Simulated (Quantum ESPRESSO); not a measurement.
# Neighbours in FeBO₃, shell by shell

FeBO₃ (space group R3̄c, No. 167); a = 4.560 Å and c = 14.079 Å. This is the relaxed structure, by LDA in Quantum ESPRESSO.

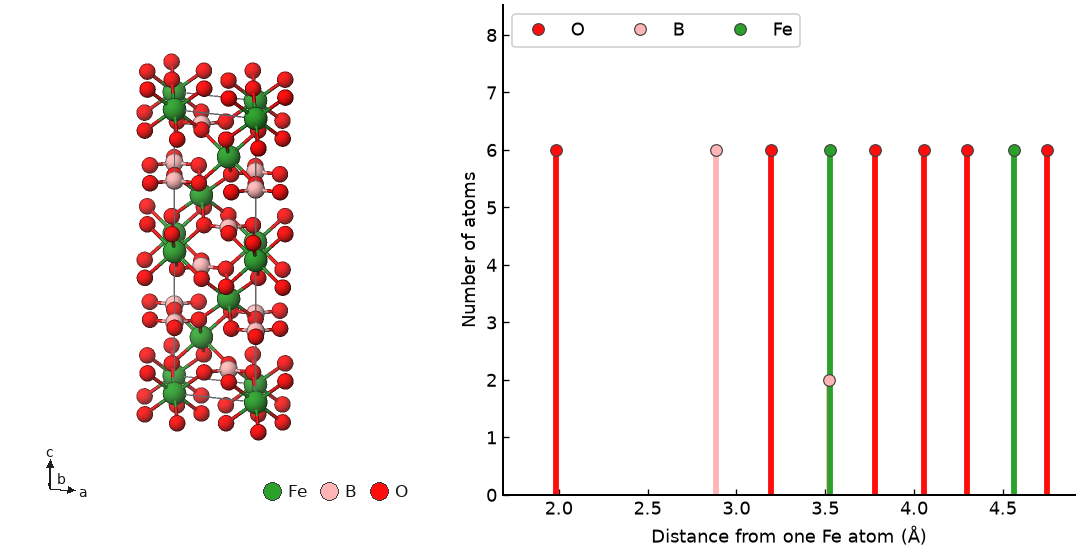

Counting outward from one Fe, the atoms come in shells: 6 O at 1.98 Å, 6 B at 2.88 Å, 6 O at 3.19 Å and 2 B at 3.52 Å. A pair distribution function has its peaks at these distances, each broadened by the atoms' motion. The nearest other Fe atoms lie 3.53 Å away, 1.78 times as far as the first shell.

| distance (Å) | element | atoms |
| --- | --- | --- |
| 1.983 | O | 6 |
| 2.882 | B | 6 |
| 3.193 | O | 6 |
| 3.520 | B | 2 |
| 3.527 | Fe | 6 |
| 3.778 | O | 6 |
| 4.057 | O | 6 |
| 4.297 | O | 6 |
| 4.560 | Fe | 6 |
| 4.748 | O | 6 |

Cost of the run (Quantum ESPRESSO's pw.x, cell relaxation, LDA, spin-polarised, FeBO3, 10 atoms, k-mesh 6×6×6, cutoff 612.3 eV): 9.5 min of wall time on 4 MPI ranks of Arm Neoverse V2, shared host.

[This study's Quantum ESPRESSO runs used version 7.5.]
